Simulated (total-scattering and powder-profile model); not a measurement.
# CsBrF₆: one structure, two pair distribution functions

CsBrF₆, trigonal, space group R3̄ (No. 148), with a = 7.799 Å and c = 7.963 Å. Both functions were computed from this structure, cut at Q = 20 Å⁻¹.

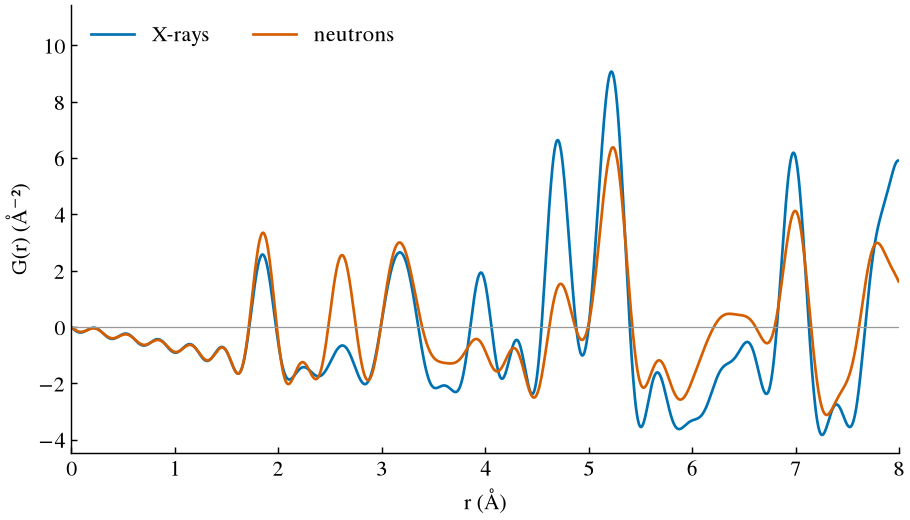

Every pair of atoms contributes at the same distance to both curves, but not with the same weight, since it counts by the product of what both atoms scatter. Cs–Cs pairs, nearest at 5.23 Å, have a weight of 9.34 with X-rays and 0.88 with neutrons (1 would be a pair of average scatterers). X-rays weigh atoms by their electrons (Cs 55, Br 35 and F 9), neutrons by nuclear scattering lengths (Cs 5.4 fm, Br 6.8 fm and F 5.7 fm).
